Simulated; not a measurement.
# Charge state 0 of B_Mg in MgO (Fm-3m), part 2 of 2

One charge state (0) of a substitutional impurity in MgO (Fm-3m), run in a cell of 54 host atoms with 1 Mg taken out and 1 B put in.

Plane-wave PAW DFT, r2SCAN; relaxation and single points of a defect supercell.

So far: The structure; Geometry, r2SCAN.

## Step 2: Geometry, r2SCAN (continued)

Level of this step: plane-wave PAW DFT, r2SCAN; relaxation of all atoms of a defect supercell; PAW set soft_1.

The steps of the relaxation:

| step | energy less that of the first step (eV) | largest force component (eV/Å) |
| --- | --- | --- |
| 1 | 0.0000 | 1.0241 |
| 2 | -0.6006 | 0.8967 |
| 3 | -1.0552 | 1.6832 |
| 4 | -1.7952 | 1.9380 |
| 5 | -1.7738 | 7.5723 |
| 6 | -2.2803 | 1.2943 |
| 7 | -2.6138 | 1.1228 |
| 8 | -3.0012 | 1.3059 |
| 9 | -3.1868 | 0.8769 |
| 10 | -3.2691 | 0.1238 |
| 11 | -3.2686 | 0.1273 |
| 12 | -3.2721 | 0.0173 |

Relaxation steps 5, 11 were tried and not accepted.

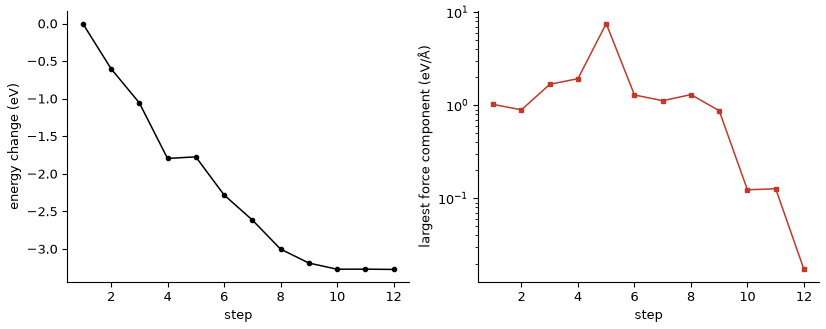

Energy and largest force along the relaxation.

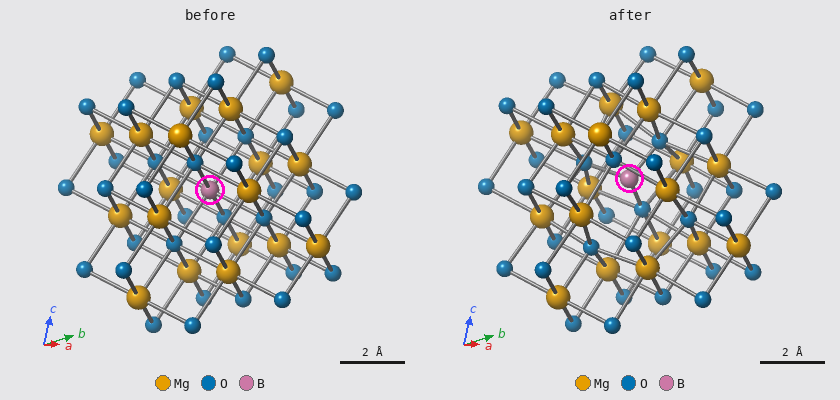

Before and after: the atoms that start within 5 Å of the centre. B51, which moves most, is ringed if it is among them.

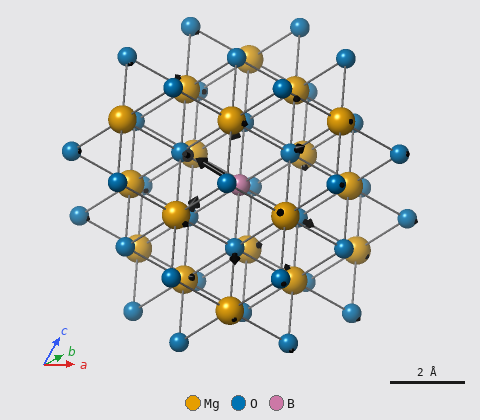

Displacements in the relaxation from the typed sites near the centre, exaggerated, the mean shift taken out; the longest in the cell stands for 0.68 Å.

The atoms that moved most (Å, from the sites as typed, ahead of the random displacement, the mean shift of all atoms taken out):

| atom | dx | dy | dz | length |
| --- | --- | --- | --- | --- |
| B51 | 0.392 | -0.390 | -0.391 | 0.677 |
| O34 | -0.233 | -0.097 | -0.098 | 0.271 |
| O32 | 0.095 | 0.234 | -0.091 | 0.269 |
| O28 | 0.096 | -0.091 | 0.233 | 0.268 |
| O44 | -0.187 | 0.010 | 0.010 | 0.188 |
| O46 | -0.010 | 0.187 | 0.011 | 0.187 |
| O50 | -0.010 | 0.011 | 0.186 | 0.187 |
| Mg15 | -0.010 | -0.071 | -0.071 | 0.101 |

The largest force component ends at 0.0173 eV/Å, within the tolerance of 0.02 eV/Å. The energy fell by 3.27 eV, counted from the randomly displaced start.

Neighbours of B51 at the end:

| atom | distance (Å) |
| --- | --- |
| O34 | 1.536 |
| O28 | 1.538 |
| O32 | 1.539 |
| Mg35 | 2.547 |
| Mg21 | 2.548 |
| Mg33 | 2.549 |
| O46 | 2.740 |
| O50 | 2.741 |
| O44 | 2.742 |

Among the atoms that came to bonding distance: O28–B51 1.54 Å (from 2.10); O32–B51 1.54 Å (from 2.10); O34–B51 1.54 Å (from 2.10).

## Step 3: Single point on the relaxed structure

The relaxed structure is kept and the sampling changed to a 2×2×2 shifted mesh. This run also reports how far each state near the gap is spread, and the spin density at the nuclei.

The sampling is now a 2×2×2 shifted mesh.

Input file q0_M1.point/input.yaml:

```yaml
crystal:
  checkpoint: "../q0_M1.relax.run"
  host: checkpoint
basis:
  ecutwfc: 500
  xc_grid: 2
hamiltonian:
  xc: r2scan
  pseudopotentials: { kind: paw, paw: { folder: soft_1 } }
kpoints:
  mp_grid: { grid: [2, 2, 2], shift: [0.5, 0.5, 0.5] }
magnetization:
  spin_polarized: true
  initial_magnetization: 1
  spin_locking: { lock_magnetization: hard }
scf:
  occupations: { method: fermi_dirac, width: 0.01 }
  max_iter: 80
output:
  forces: true
  eigenvalues: true
  charged_corrections:
    epsilon: 3.24
    static_epsilon: 10.37
    defect_position: [0.666667, 0.666667, 0.333333]
  eigenstates: { localisation: true }
  populations: true
  efg: {}
checkpoint:
  read: "../q0_M1.relax.run"
  write: "../q0_M1.point.run"
  compress: false
  write_wavefunctions: false
  write_every: 100000
```

The run is started by

```
$ dft run input.yaml --threads 4 --pin off --max-ram 7536MiB --backend cpu --events-out ev --progress --plain --runs-dir out
```

Numbers of over 12 decimals in the logs are rounded to 6 here.

Output:

```text
[...]
crystal.checkpoint: the structure is that of <dir>, a `relax` run, at its step 12: its result, under r2scan at a charge of 0 e; 54 atoms read, 0 with a starting moment; crystal.structure_sha256 for this input is
[...]
Crystal: 54 atoms, lattice volume = 502.776 Å³
Basis set: ecut = 500 eV, 12675 PW (Γ), exchange–correlation on 144×144×144 points (8 copies of the dense FFT grid, shifted against one another)
Bands: 267, of which v1, the nominal top of the filled ones, is band 213 counted from 1 (212 counted from 0)
Symmetry: 1 space group operations
[...]
k-points: 4 of 8 (time reversal used)
[...]
Stability of the state it starts from, as read at its close in the collinear treatment: not read, because the mixer in use, unlike msr1, does not test its closes by its own steps (another_mixer); its run was given moments
Starting moments: Σ|m| = 1 μB on 54 of 54 sites; this step starts from the density that it was given
[...]
SCF iter   9: F=-65678.879995 eV  HF=-65678.879995 eV  |F-HF|=7.96e-9  |Δ(HF+E_count)|=   6.82e-8  Δρ=1.83e-6 (↑1.83e-6 ↓1.60e-6)  dr2=3.87e-8  dr2_τ=6.66e-10  dr2_m=6.48e-10  M=1.000 μB ∫|m|=1.083 μB  ethr=2.35e-11  ⟨swp⟩=7.4  Hψ=7425  notcnv=0
SCF 1 converged in 9 iterations: F = -65678.879995 eV  dr2 = 3.87e-8
[...]
this state was not tested for a lower state beside it, because the mixer in use, unlike msr1, does not test its closes by its own steps (another_mixer; see scf.mixing.algorithm and scf.lower_state_search)
SCF converged after 9 iterations
Magnetization: 1.0000 μB (213.0000 up, 212.0000 down)
Absolute magnetization: 1.0826 μB (∫|ρ↑−ρ↓|, with the PAW one-centre terms)
[...]
Per-site moments (μB) at R_I (Å): [(0.00119155, 0.806265), (0.00259945, 0.831816), (3.372478937657783e-5, 0.857848), [... 51 left out ...]
Free energy (F): -65678.879995 eV
[...]
Internal energy: -65678.879995 eV  (E = F + TS)
E sigma→0 (E₀):  -65678.879995 eV
Fermi energy:    12.690644 (↑ 12.817038, ↓ 10.585646) eV
[...]
--- Forces (eV/Å), atoms counted from 1 ---
  atom   1  Mg    -0.00270177     0.00199498    -0.00583139
  atom   2  O      0.01612227    -0.01140137    -0.00357753
  [... 6 atoms left out ...]
  atom   9  Mg     0.01940105    -0.01510657    -0.00218160
  [... 3 atoms left out ...]
  atom  13  Mg     0.01704134    -0.00138420    -0.01650335
  [... 1 atom left out ...]
  atom  15  Mg     0.00677295    -0.00516528    -0.00862339
  [... 12 atoms left out ...]
  atom  28  O     -0.04168550    -0.02484049    -0.21465276
  [... 3 atoms left out ...]
  atom  32  O     -0.03795543    -0.20804176    -0.02621286
  [... 1 atom left out ...]
  atom  34  O      0.23041496     0.04979073     0.05288240
  [... 9 atoms left out ...]
  atom  44  O     -0.01518152     0.00225465     0.00304863
  [... 1 atom left out ...]
  atom  46  O     -0.00828781     0.01706221    -0.00643099
  [... 3 atoms left out ...]
  atom  50  O     -0.00742753    -0.00799228     0.01869888
  atom  51  B     -0.11783476     0.11456167     0.13041989
  [... 3 atoms left out ...]
  max |Σ_I F_I| component: 1.40e-2 eV/Å
--- PAW observables at the nuclei: V_zz in 10²¹ V/m², potentials from the cell's mean, atoms counted from 1 ---
  [... 16 lines on atoms farther from the defect left out ...]
  atom   9  Mg V_zz =    -0.664832   η = 0.6579   by run symmetry: allowed
            electrostatic potential = -1105.564556 V   contact ρ = 7811.508546 e/Å³   contact ρ_s (e/Å³): all electrons -0.006657, valence -0.006661
  [... 6 lines on atoms farther from the defect left out ...]
  atom  13  Mg V_zz =    -0.665447   η = 0.6551   by run symmetry: allowed
[...]
atom  15  Mg V_zz =    -0.678731   η = 0.6413   by run symmetry: allowed
[...]
atom  28  O  V_zz =    +7.185570   η = 0.0176   by run symmetry: allowed
[...]
atom  32  O  V_zz =    +7.192380   η = 0.0176   by run symmetry: allowed
[...]
atom  34  O  V_zz =    +7.183124   η = 0.0220   by run symmetry: allowed
[...]
atom  44  O  V_zz =    -2.788800   η = 0.0796   by run symmetry: allowed
[...]
atom  46  O  V_zz =    -2.788380   η = 0.0816   by run symmetry: allowed
[...]
atom  50  O  V_zz =    -2.786934   η = 0.0812   by run symmetry: allowed
[...]
atom  51  B  V_zz =    -1.832190   η = 0.0055   by run symmetry: allowed
[...]
--- Band table (eV; the first three rows and the last of 8) ---
[...]
[... further k-points left out ...]
--- Löwdin populations: 54 sites ---
  site symbol       q [e]    m [muB]
     0     Mg      8.4358     0.0016
     1      O      7.4243     0.0026
  [... 6 atoms left out ...]
     8     Mg      8.4323     0.0002
  [... 3 atoms left out ...]
    12     Mg      8.4323     0.0002
  [... 1 atom left out ...]
    14     Mg      8.4321     0.0002
  [... 12 atoms left out ...]
    27      O      7.0323     0.0233
  [... 3 atoms left out ...]
    31      O      7.0331     0.0233
  [... 1 atom left out ...]
    33      O      7.0319     0.0233
  [... 9 atoms left out ...]
    43      O      7.4211     0.0230
  [... 1 atom left out ...]
    45      O      7.4210     0.0231
  [... 3 atoms left out ...]
    49      O      7.4211     0.0230
    50      B      2.8460     0.7698
  [... 3 atoms left out ...]
  spilling = 0.008506 (of n_electrons = 425.000000)
```

Wall time 2.4 min (4 threads of Arm Neoverse V1, shared host); peak memory 3.9 GiB.

Under r2SCAN at a 2×2×2 shifted mesh the largest force component on this structure is 0.23 eV/Å, so it isn't at rest in these settings.

States next to the filling edge at the first k-point, on the run's own zero (eigenstates.tsv). The participation number counts the atoms that a state is spread over, of 54; bands count from 0.

| spin | band | energy (eV) | occupation | participation | largest share on | share |
| --- | --- | --- | --- | --- | --- | --- |
| down | 206 | 7.221 | 1.00 | 15.4 | O50 | 0.15 |
| down | 207 | 7.227 | 1.00 | 17.0 | O44 | 0.17 |
| down | 208 | 7.325 | 1.00 | 15.6 | O44 | 0.16 |
| down | 209 | 7.465 | 1.00 | 15.6 | O46 | 0.15 |
| down | 210 | 7.605 | 1.00 | 5.0 | O44 | 0.42 |
| down | 211 | 7.747 | 1.00 | 5.8 | O46 | 0.28 |
| down | 212 | 13.423 | 0.00 | 48.9 | B51 | 0.04 |
| down | 213 | 15.133 | 0.00 | 15.0 | B51 | 0.22 |
| down | 214 | 15.577 | 0.00 | 18.2 | B51 | 0.19 |
| down | 215 | 15.903 | 0.00 | 36.1 | O34 | 0.07 |
| down | 216 | 15.965 | 0.00 | 32.1 | O28 | 0.06 |
| up | 207 | 7.207 | 1.00 | 17.8 | O44 | 0.16 |
| up | 208 | 7.303 | 1.00 | 15.8 | O44 | 0.15 |
| up | 209 | 7.427 | 1.00 | 15.2 | O46 | 0.14 |
| up | 210 | 7.549 | 1.00 | 6.7 | O44 | 0.36 |
| up | 211 | 7.693 | 1.00 | 6.5 | O46 | 0.26 |
| up | 212 | 11.805 | 1.00 | 3.3 | B51 | 0.53 |
| up | 213 | 13.676 | 0.00 | 43.9 | B51 | 0.06 |
| up | 214 | 15.331 | 0.00 | 42.3 | O24 | 0.05 |
| up | 215 | 15.832 | 0.00 | 37.9 | O34 | 0.06 |
| up | 216 | 15.871 | 0.00 | 29.8 | O28 | 0.06 |
| up | 217 | 16.078 | 0.00 | 45.5 | O34 | 0.04 |

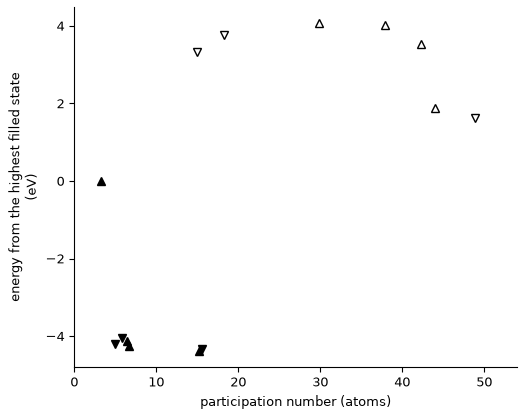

States next to the filling edge at the first k-point: energy against spread. Filled marks are occupied, open marks empty; triangles up and down are the spins.

Under r2SCAN at the first k-point of a 2×2×2 shifted mesh, the highest filled state is spin up, spread over 3 of 54 atoms, and the lowest empty one, 1.62 eV above it, is spin down, spread over 49 of 54 atoms.

Valence electrons by atom (Löwdin), nearest atoms first, with the excess over far atoms of the same element, which can also hold differences between inequivalent host sites (the log counts sites from 0):

| atom | distance from the centre (Å) | electrons | excess |
| --- | --- | --- | --- |
| B51 | 0.68 | 2.846 | - |
| O32 | 1.87 | 7.033 | -0.391 |
| O28 | 1.87 | 7.032 | -0.391 |
| O34 | 1.88 | 7.032 | -0.392 |
| O44 | 2.29 | 7.421 | -0.003 |
| O50 | 2.29 | 7.421 | -0.003 |
| O46 | 2.29 | 7.421 | -0.003 |
| Mg13 | 2.88 | 8.432 | -0.005 |

The largest moments in the atoms' spheres: B51 0.24, O46 0.03, O50 0.03, O44 0.03, O28 0.03, O32 0.03 μB.

Isotropic hyperfine couplings from the contact spin densities (Fermi contact term with core polarisation, no dipolar part), the largest:

| atom | isotope | distance from the centre (Å) | contact spin density (e/Å³) | A (MHz) |
| --- | --- | --- | --- | --- |
| B51 | 11B | 0.68 | 3.50 | 743.9 |
| O32 | 17O | 1.87 | 0.745 | -67.0 |
| O28 | 17O | 1.87 | 0.744 | -66.8 |
| O34 | 17O | 1.88 | 0.736 | -66.1 |
| O46 | 17O | 2.29 | 0.490 | -44.0 |
| O50 | 17O | 2.29 | 0.488 | -43.9 |
| O44 | 17O | 2.29 | 0.487 | -43.7 |
| O16 | 17O | 3.70 | 0.0706 | -6.3 |
| O2 | 17O | 4.66 | 0.0606 | -5.4 |
| O12 | 17O | 4.67 | 0.0606 | -5.4 |

From the caveats of place-levels on the r2SCAN run of this state at a 2×2×2 shifted mesh, each cut to its opening words:

- charge 0 (1 μB): its alignment with the host at atomic sites is doubtful: the cell is too small to show whether the defect's potential has decayed: take a larger one
- charge 0 (1 μB): the far atoms show a dipole or second moment of the defect's charge, for which the correction takes or leaves out 0.502 eV: further moments aren't read, and [...]
- charge 0 (1 μB): flagged: stability check not made

## Step 4: Summary of results

- charge: 0
- total moment: 1.00 μB, locked in the input
- energy gained in the first finished relaxation of this state as set up: 3.27 eV, from the randomly displaced start
- largest displacement from the ideal sites: 0.68 Å
- neighbours of B51: O 1.54, O 1.54, O 1.54, Mg 2.55, Mg 2.55, Mg 2.55 Å
- move of B51 off its site: 0.68 Å
- highest filled state at the first k-point: spin up, spread over 3 of 54 atoms
- lowest empty state at the first k-point: 1.62 eV above it, spin down, spread over 49 of 54 atoms

In words: At charge 0 the cell relaxes by 3.27 eV from its start (a figure that depends in part on that start) in its first finished relaxation; after the last one (r2SCAN) atoms stand up to 0.68 Å from the ideal sites; at the first k-point the highest filled state is spread over 3 of 54 atoms and the lowest empty one lies 1.62 eV above it. place-levels (r2SCAN) holds charge 0 at 1 μB, and puts (+1/0) at 4.79 eV and (0/−1) at 5.86 eV above the valence top, with a gap of 5.68 eV. The energy fell by 3.272 eV from the randomly displaced start; against the sites as typed, B51 ends farthest off, by 0.68 Å, once the mean shift is taken out. B51 ends 0.68 Å from where it was put, so the defect's name tells the start alone. Limits: the images are only 8.9 Å apart; r2SCAN makes the gap too small and tends to spread out bound carriers; force components of up to 0.23 eV/Å remain in a run at the final settings.

[Logs are printed without paths, hosts, clocks, repeated set-up lines and the standing remarks that a program may print on its own settings, such as how far it seeks lower states.]

[Hosts, paths, dates, database ids (printed as entryN), source tags and the programs' standing remarks are cut or masked in the printed files.]

[A defect's name tells the site on which it was built; relaxed atoms can leave that site.]

[For some hosts the program warned that the k-mesh of the response run may be too coarse for force constants and the static dielectric constant; such warnings are not shown here.]
